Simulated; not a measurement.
# SrAl₂Si₂: electron bands

SrAl₂Si₂, trigonal, space group P3̄m1 (No. 164), with a = 4.190 Å and c = 7.439 Å. The plot shows bands taken from an LDA calculation by the program (a plane-wave cutoff of 420 eV and 12 × 12 × 6 k-points). Dots are the computed points. Zero is the Fermi level.

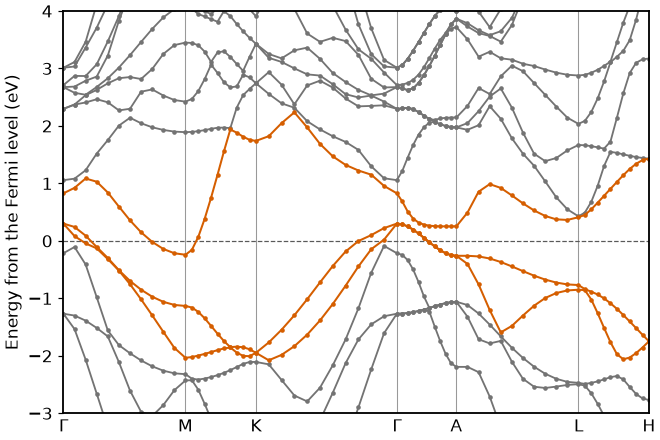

There is no gap: three bands pass through the Fermi level on the path. The lowest of them runs from −2.08 eV between K and Γ (about 9 % of the way from K) to 0.30 eV at Γ. Another, higher up, runs from −1.95 eV at K to 0.30 eV at Γ.

Cost of the run (SCF, bands and DOS, LDA, SrAl2Si2, 5 atoms, k-mesh 12×12×6, cutoff 420 eV, dense mesh 18×18×8): 7.7 s of wall time on 4 threads of Intel Xeon Platinum 8488C (Sapphire Rapids), shared host.
